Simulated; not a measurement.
## Run report: MnSi, field-gradient calculation

The run: field-gradient calculation of MnSi (P2₁3, 8 atoms in the cell). Method and program: DFT r2SCAN, scalar-relativistic, plane waves, PAW, spin-polarised.

The structure derives from an entry of the Crystallography Open Database. Figures and captions count atoms from 1; the log counts them from 0 in places.

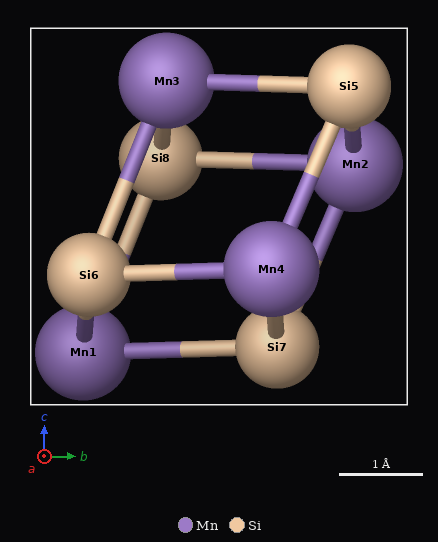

The input geometry (ball-and-stick view of the cell of the calculation, along the a axis; atoms are numbered from 1 in the order of the input). Near neighbours in the crystal (not all of them lie inside the picture): Mn has 7 Si at 2.32 to 2.53 Å; Si has 7 Mn at 2.32 to 2.53 Å.

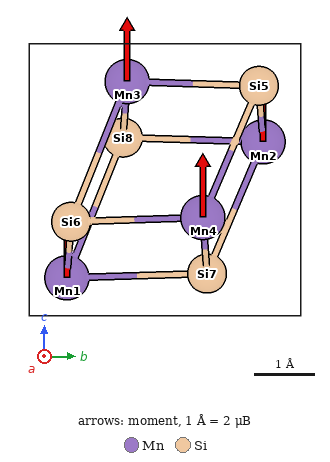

Magnetic moments of the sites as red arrows (ball-and-stick view of the cell of the calculation, along the a axis; atoms are numbered from 1 in the order of the input); small moments hardly show. The run is collinear, so the axis drawn is arbitrary. Site moments: all 4 Mn atoms (2.18 μB); all 4 Si atoms (−0.13 μB). They are counted near the atoms and needn't add up to the moment of the cell.

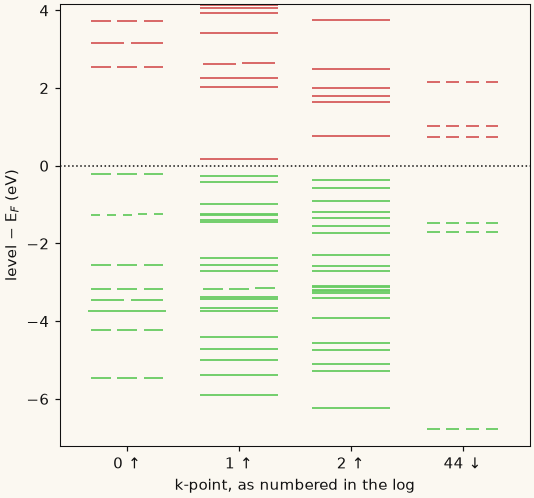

Kohn–Sham levels near the Fermi level (dotted) at the few k-points that the log prints; levels within 0.02 eV of each other stand side by side. The system is metallic on the full mesh.

The input that produced these results follows, with the program's output.

Input
```yaml
crystal:
  lattice:
    - [4.5560329026, 0.0, 0.0]
    - [0.0, 4.5560329026, 0.0]
    - [0.0, 0.0, 4.5560329026]
  atoms:
    - { symbol: Mn, position: [0.1391777405, 0.1391777405, 0.1391777405], spin: 2.4 }
    - { symbol: Mn, position: [0.3608222595, 0.8608222595, 0.6391777405], spin: 2.4 }
    - { symbol: Mn, position: [0.6391777405, 0.3608222595, 0.8608222595], spin: 2.4 }
    - { symbol: Mn, position: [0.8608222595, 0.6391777405, 0.3608222595], spin: 2.4 }
    - { symbol: Si, position: [0.8453909783, 0.8453909783, 0.8453909783] }
    - { symbol: Si, position: [0.6546090217, 0.1546090217, 0.3453909783] }
    - { symbol: Si, position: [0.3453909783, 0.6546090217, 0.1546090217] }
    - { symbol: Si, position: [0.1546090217, 0.3453909783, 0.6546090217] }
basis:
  ecutwfc: 500
  ecutrho_ratio: 4
kpoints:
  mp_grid: { grid: [8, 8, 8] }
hamiltonian:
  xc: r2scan
scf:
  occupations: { method: gaussian, width: 0.05 }
output:
  forces: true
  stress: true
  eigenvalues: true
  populations: true
  efg: { contact_densities: true, quadrupole_moments_barn: { Mn: 0.33 } }
magnetization:
  spin_polarized: true
checkpoint:
  read: start.run
  write: ck
  compress: false
  write_wavefunctions: false
  write_every: 100000
```

Launch command:
```bash
dft run input.yaml --threads 2 --pin off --max-ram 5120MiB --backend cpu --events-out ev --progress --plain --runs-dir out
```

The program's output
```
Warning: checkpoint.read: spin seed differs: saved 4840ffbd1031…, current 64f7b9ab8111…; the loaded state replaces the seed-built initial guess (but the starting_ns of a DFT+U solve that opens without the state's occupation matrices), so the run may converge into the producing seed's basin, or, where the symmetry group that follows from this deck's starting moments and starting_ns does not hold the saved magnetisation, lose that magnetisation at its first build. Where atoms have moved since the state was saved, this difference can also decide whether moments are moved with them. A self-consistent run of this deck without the state starts from its starting moments and, under a DFT+U term, its starting_ns
Engine: dft, aarch64-unknown-linux-gnu
Pseudopotentials: kind: paw
Pseudopotential: Mn, paw, valence charge 15, recommended cutoff 500 eV (meta_gga), Mn.paw
Pseudopotential: Si, paw, valence charge 4, recommended cutoff 500 eV (meta_gga), Si.paw
Functional definition: r2SCAN
  parameter k0 = 0.174
  parameter k1 = 0.065
  parameter a1 = 4.9479
  exchange = r2scan_x(k0 = k0, k1 = k1, a1 = a1)
  correlation = r2scan_c
Crystal: 8 atoms, lattice volume = 94.572 Å³
Basis set: ecut = 500 eV, 2469 PW (Γ), exchange–correlation on 144×144×144 points (64 copies of the dense FFT grid, shifted against one another)
Bands: 52, of which v1, the nominal top of the filled ones, is band 38 counted from 1 (37 counted from 0)
Symmetry: 12 space group operations
Space group: P213 (ITA 198), of the structure as read, at distance tolerance 4.6e-5 Å
Magnetic group: BNS 198.9 (UNI 1511), of the structure as read, at distance tolerance 4.6e-5 Å
k-points: 45 of 512 (time reversal used)
Non-local potential: Mn, projectors of the file, l = 0: 3, l = 1: 2, l = 2: 3, l = 3: 1
Non-local potential: Si, projectors of the file, l = 0: 2, l = 1: 2, l = 2: 2
PAW form: soft (Blöchl's): semilocal exchange-correlation on the pseudo side does not see the compensation charge
PAW frozen core: Mn, regenerated for the run's functional (the file was generated under x = pbe(κ = 0.804, μ = 0.2195149727645171), c = pbe(β = 0.06672455060314922))
PAW frozen core: Si, regenerated for the run's functional (the file was generated under x = pbe(κ = 0.804, μ = 0.2195149727645171), c = pbe(β = 0.06672455060314922))
PAW one-centre angular grid: Mn, 590 points (default); XC on 160 Gauss nodes
PAW one-centre angular grid: Si, 302 points (default); XC on 160 Gauss nodes
Initial density: read from a saved state, or passed on in memory by an earlier SCF of this step, an earlier step, the calling program or the single point that the run made first
Stability of the state it starts from, as read at its close in the collinear treatment: not read, because the mixer in use, unlike msr1, does not test its closes by its own steps (another_mixer); its run was given moments
Starting moments: Σ|m| = 9.6 μB on 4 of 8 sites; this step starts from the density that it was given
Initial wavefunctions: pseudopotential atomic-orbital guess
Functional: x = r2scan, c = r2scan; τ floored in thin density (d = 2e-4 eV/Å³)
iter 1 solved again at ethr=5.47e-7 eV; its pass at ethr=3.10e-3 eV (dr2=4.16e-4 eV) is discarded
SCF iter   1: F=—  HF=-18174.921140 eV  |F-HF|=—  |Δ(HF+E_count)|=         —  Δρ=8.71e-7 (↑8.71e-7 ↓8.33e-7)  dr2=1.17e-9  dr2_τ=4.02e-11  dr2_m=2.71e-11  M=8.072 μB ∫|m|=10.165 μB  β_m=1.20  ethr=5.47e-7  ⟨swp⟩=3.0  Hψ=31797  notcnv=0
eigensolver tolerance schedule: the retry pair's looser diagonalisation over-reported the residual by 353956.43 of it (diagonalisation noise at an unbounded share of the residual, at the tolerance the schedule requests for it); recorded, not acted on — ethr = c·dr2/N_el stays at c = 1.0e-1
preconditioner: auto → Kerker (q_TF=auto, 2.631 Å⁻¹)  [metal: Δε(μ)=0.011 eV  Ē_g=7.408 eV  σ=0.050 eV  W_gap=0.13  n_scr=26 (ndim 8)  ℏωp=25.3 eV  f_vac=0.000  D(μ)=2.52/eV (n_scr^D=18)]
spin=Collinear: Kerker preconditioning applied to the charge; magnetization (m = ρ↑ − ρ↓) channel mixes plain (no charge-response kernel on spin).
SCF iter   2: F=—  HF=-18174.921160 eV  |F-HF|=—  |Δ(HF+E_count)|=   2.04e-5  Δρ=7.59e-7 (↑5.37e-7 ↓7.59e-7)  dr2=7.60e-10  dr2_τ=1.76e-11  dr2_m=2.10e-11  M=8.072 μB ∫|m|=10.165 μB  β_m=1.20  ethr=1.55e-12  ⟨swp⟩=7.6  Hψ=18942  notcnv=0  κ⁻¹=1.0e0(r=1)
SCF iter   3: F=-18174.921160 eV  HF=-18174.921160 eV  |F-HF|=4.73e-11  |Δ(HF+E_count)|=  2.40e-10  Δρ=3.92e-7 (↑3.92e-7 ↓1.89e-7)  dr2=1.32e-10  dr2_τ=2.52e-12  dr2_m=3.61e-11  M=8.072 μB ∫|m|=10.165 μB  ethr=1.00e-12  ⟨swp⟩=1.0  Hψ=12135  notcnv=0
SCF 1 converged in 3 iterations: F = -18174.921160 eV  dr2 = 1.32e-10
  greatest PAW one-centre occupation: 1.002 electrons in one spin orbital (limit 2), on the Mn atom at site 2 (counted from 0), in its partial waves of l = 1
this state was not tested for a lower state beside it, because the mixer in use, unlike msr1, does not test its closes by its own steps (another_mixer; see scf.mixing.algorithm and scf.lower_state_search)
SCF converged after 3 iterations
Magnetization: 8.0724 μB (42.0362 up, 33.9638 down)
Absolute magnetization: 10.1651 μB (∫|ρ↑−ρ↓|, with the PAW one-centre terms)
Spin contamination: 0.4244 ħ² per cell (⟨S²⟩ above its minimum at these occupations)
Per-site moments (μB) at R_I (Å): [(2.182495395394837, 0.9563209170825029), (2.182495395394836, 0.9563209170825029), (2.1824953953948363, 0.9563209170825029), (2.1824953953948363, 0.9563209170825029), (-0.12992994921974188, 0.9563209170825029), (-0.12992994921974166, 0.9563209170825029), (-0.1299299492197416, 0.9563209170825029), (-0.12992994921974207, 0.9563209170825029)]
Free energy (F): -18174.921160 eV
Harris-Foulkes:  -18174.921160 eV  (|F-HF|=4.73e-11)
Internal energy: -18174.918007 eV  (E = F + TS)
E sigma→0 (E₀):  -18174.919584 eV
Entropy (-TS):   -0.003153 eV (-0.394 meV/atom)
Fermi energy:    15.791803 eV
--- Per-component energies (eV) ---
  E_band       = -825.573838
  E_kinetic    = 1413.174249
  E_local      = -8632.736435  (includes V_loc(G=0)·N_el)
  E_nonlocal   = 1062.623655
  E_hartree    = 3706.323804
  E_xc         = -658.633438
  E_vxc        = -867.392246  (∫ρ·V_xc dr)
  E_paw        = -7318.128704  (= ΣΔE_a)
  E_vpaw       = -1267.920259  (= ΣTr[D̂ρ^β])
  E_aug_tail   = -0.000001  (compensation charges beyond the density's cutoff)
  E_vtau       = 54.029148  (kinetic-family band-sum trace: ∫τ·v_τ [+ j·A + Jᵃ·Aᵃ] dr)
  E_ewald      = -7746.103233
  E_core_change = -1.437904  (= ΣΔE_core)
  E_smearing   = -0.003153  (= −TS)
  E_closure    = -0.000000  (closes the sum)
  Σ components = -18174.921160   (vs F -18174.921160, Δ=0.00e0)
--- Forces (eV/Å), atoms counted from 1 ---
  atom   1  Mn    -0.00689179    -0.00689179    -0.00689179
  atom   2  Mn     0.00689179     0.00689179    -0.00689179
  atom   3  Mn    -0.00689179     0.00689179     0.00689179
  atom   4  Mn     0.00689179    -0.00689179     0.00689179
  atom   5  Si    -0.00328552    -0.00328552    -0.00328552
  atom   6  Si     0.00328552     0.00328552    -0.00328552
  atom   7  Si    -0.00328552     0.00328552     0.00328552
  atom   8  Si     0.00328552    -0.00328552     0.00328552
  max |Σ_I F_I| component: 4.55e-17 eV/Å
--- Stress (GPa, compression-positive) ---
       -0.062539      -0.000000       0.000000
       -0.000000      -0.062539       0.000000
        0.000000       0.000000      -0.062539
  P = ⅓ Tr σ = -0.0625 GPa (-0.625 kbar)
--- PAW observables at the nuclei: V_zz in 10²¹ V/m², potentials from the cell's mean, atoms counted from 1 ---
  atom   1  Mn V_zz =    -0.001204   η = 0.0000   by run symmetry: allowed   C_q = -0.0096 MHz
            electrostatic potential = -3035.520799 V   contact ρ = 87705.513400 e/Å³   contact ρ_s (e/Å³): all electrons -2.356657, valence +2.803406
  atom   2  Mn V_zz =    -0.001204   η = 0.0000   by run symmetry: allowed   C_q = -0.0096 MHz
            electrostatic potential = -3035.520799 V   contact ρ = 87705.513400 e/Å³   contact ρ_s (e/Å³): all electrons -2.356657, valence +2.803406
  atom   3  Mn V_zz =    -0.001204   η = 0.0000   by run symmetry: allowed   C_q = -0.0096 MHz
            electrostatic potential = -3035.520799 V   contact ρ = 87705.513400 e/Å³   contact ρ_s (e/Å³): all electrons -2.356657, valence +2.803406
  atom   4  Mn V_zz =    -0.001204   η = 0.0000   by run symmetry: allowed   C_q = -0.0096 MHz
            electrostatic potential = -3035.520799 V   contact ρ = 87705.513400 e/Å³   contact ρ_s (e/Å³): all electrons -2.356657, valence +2.803406
  atom   5  Si V_zz =    -3.300999   η = 0.0000   by run symmetry: allowed
            electrostatic potential = -1366.792213 V   contact ρ = 12788.447387 e/Å³   contact ρ_s (e/Å³): all electrons -2.554185, valence -2.436169
  atom   6  Si V_zz =    -3.300999   η = 0.0000   by run symmetry: allowed
            electrostatic potential = -1366.792213 V   contact ρ = 12788.447387 e/Å³   contact ρ_s (e/Å³): all electrons -2.554185, valence -2.436169
  atom   7  Si V_zz =    -3.300999   η = 0.0000   by run symmetry: allowed
            electrostatic potential = -1366.792213 V   contact ρ = 12788.447387 e/Å³   contact ρ_s (e/Å³): all electrons -2.554185, valence -2.436169
  atom   8  Si V_zz =    -3.300999   η = 0.0000   by run symmetry: allowed
            electrostatic potential = -1366.792213 V   contact ρ = 12788.447387 e/Å³   contact ρ_s (e/Å³): all electrons -2.554185, valence -2.436169
--- Band table (eV; the first three rows and the last of 90) ---
  k-point 0 ↑: bands = ["-67.8169", "-67.7936", "-67.7936", "-67.7936", "-35.3540", "-35.3540", "-35.3540", "-35.3362", "-35.3362", "-35.3362", "-35.2717", "-35.2717", "-35.2707", "-35.2401", "-35.2401", "-35.2401", "2.2510", "7.4551", "7.4551", "7.4551", "10.3379", "10.3379", "10.3379", "11.5771", "11.5771", "11.5771", "12.0462", "12.3495", "12.3495", "12.6175", "12.6175", "12.6175", "13.2328", "13.2328", "13.2328", "14.5350", "14.5350", "14.5350", "14.5531", "14.5531", "15.5777", "15.5777", "15.5777", "18.3400", "18.3400", "18.3400", "18.9599", "18.9599", "19.5262", "19.5262", "19.5262", "21.2217"]
  k-point 1 ↑: bands = ["-67.8162", "-67.7962", "-67.7933", "-67.7917", "-35.3619", "-35.3555", "-35.3492", "-35.3417", "-35.3390", "-35.3223", "-35.2728", "-35.2709", "-35.2690", "-35.2417", "-35.2416", "-35.2397", "2.3680", "6.7466", "7.5173", "7.9912", "9.8892", "10.4058", "10.7840", "11.0783", "11.3751", "12.0562", "12.1262", "12.3525", "12.4222", "12.6183", "12.6215", "12.6355", "13.0818", "13.2336", "13.4165", "14.3443", "14.3830", "14.5278", "14.5629", "14.8017", "15.3668", "15.5359", "15.9542", "17.8095", "18.0415", "18.4043", "18.4242", "19.1963", "19.7320", "19.8489", "19.9278", "21.5468"]
  k-point 2 ↑: bands = ["-67.8143", "-67.7997", "-67.7927", "-67.7908", "-35.3664", "-35.3591", "-35.3564", "-35.3456", "-35.3292", "-35.3070", "-35.2791", "-35.2695", "-35.2626", "-35.2459", "-35.2440", "-35.2409", "2.7145", "5.8614", "7.6988", "8.4159", "9.5587", "10.5174", "10.6852", "11.0602", "11.2274", "11.8851", "12.3996", "12.5203", "12.5663", "12.5897", "12.6628", "12.7059", "13.0818", "13.2034", "13.4977", "14.0528", "14.2484", "14.4441", "14.6024", "14.8923", "15.2218", "15.4140", "16.5524", "17.4339", "17.5890", "17.8050", "18.2875", "19.5417", "20.0688", "20.1337", "20.7104", "21.5011"]
  k-point 44 ↓: bands = ["-64.5826", "-64.5826", "-64.5826", "-64.5826", "-32.1946", "-32.1946", "-32.1946", "-32.1946", "-32.1029", "-32.1029", "-32.1029", "-32.1029", "-32.0183", "-32.0183", "-32.0183", "-32.0183", "6.1416", "6.1416", "6.1416", "6.1416", "9.0160", "9.0160", "9.0160", "9.0160", "14.0972", "14.0972", "14.0972", "14.0972", "14.3222", "14.3222", "14.3222", "14.3222", "16.5414", "16.5414", "16.5414", "16.5414", "16.8221", "16.8221", "16.8221", "16.8221", "17.9396", "17.9396", "17.9396", "17.9396", "21.2667", "21.2667", "21.2667", "21.2667", "22.2783", "22.2783", "22.2783", "22.2783"]
--- Löwdin populations: 8 sites ---
  site symbol       q [e]    m [muB]
     0     Mn     14.5817     2.3433
     1     Mn     14.5817     2.3433
     2     Mn     14.5817     2.3433
     3     Mn     14.5817     2.3433
     4     Si      4.1717    -0.2903
     5     Si      4.1717    -0.2903
     6     Si      4.1717    -0.2903
     7     Si      4.1717    -0.2903
  spilling = 0.012979 (of n_electrons = 76.000000)
```

File populations.tsv
```
# site	symbol	l	j	q_up	q_dn
# orbitals = lowdin
# n_electrons = 76.000000
# spilling = 0.012979
0	Mn	0_3S	-	0.998010	0.998234
0	Mn	0_4S	-	0.237295	0.246389
0	Mn	1_3P	-	2.995690	2.996262
0	Mn	2_3D	-	4.231477	1.878338
1	Mn	0_3S	-	0.998010	0.998234
1	Mn	0_4S	-	0.237295	0.246389
1	Mn	1_3P	-	2.995690	2.996262
1	Mn	2_3D	-	4.231477	1.878338
2	Mn	0_3S	-	0.998010	0.998234
2	Mn	0_4S	-	0.237295	0.246389
2	Mn	1_3P	-	2.995690	2.996262
2	Mn	2_3D	-	4.231477	1.878338
3	Mn	0_3S	-	0.998010	0.998234
3	Mn	0_4S	-	0.237295	0.246389
3	Mn	1_3P	-	2.995690	2.996262
3	Mn	2_3D	-	4.231477	1.878338
4	Si	0_3S	-	0.603389	0.663670
4	Si	1_3P	-	1.337302	1.567338
5	Si	0_3S	-	0.603389	0.663670
5	Si	1_3P	-	1.337302	1.567338
6	Si	0_3S	-	0.603389	0.663670
6	Si	1_3P	-	1.337302	1.567338
7	Si	0_3S	-	0.603389	0.663670
7	Si	1_3P	-	1.337302	1.567338
```

Summary

```csv
quantity,value
outcome,converged
space group (tolerance 0.01 Å),P2₁3 (198)
electrons treated,76
free energy,−18174.9212 eV
Fermi energy,15.792 eV
gap on the k-point mesh,none (metallic)
net moment of the cell,8.07 μB
integrated absolute moment,10.17 μB
pressure,−0.06 GPa
field gradient V_zz (10²¹ V/m²),"Mn −0.0012, Mn −0.0012, Mn −0.0012, Mn −0.0012, Si −3.30, Si −3.30, Si −3.30, Si −3.30"
largest force (length of the vector),0.012 eV/Å
hardware,"2 threads of Arm Neoverse V1, 24 GiB of memory available, shared host"
wall time,62 s (CPU time 2 min)
peak memory,0.77 GiB
```

Warnings of the run: the state was not tested for a lower one.
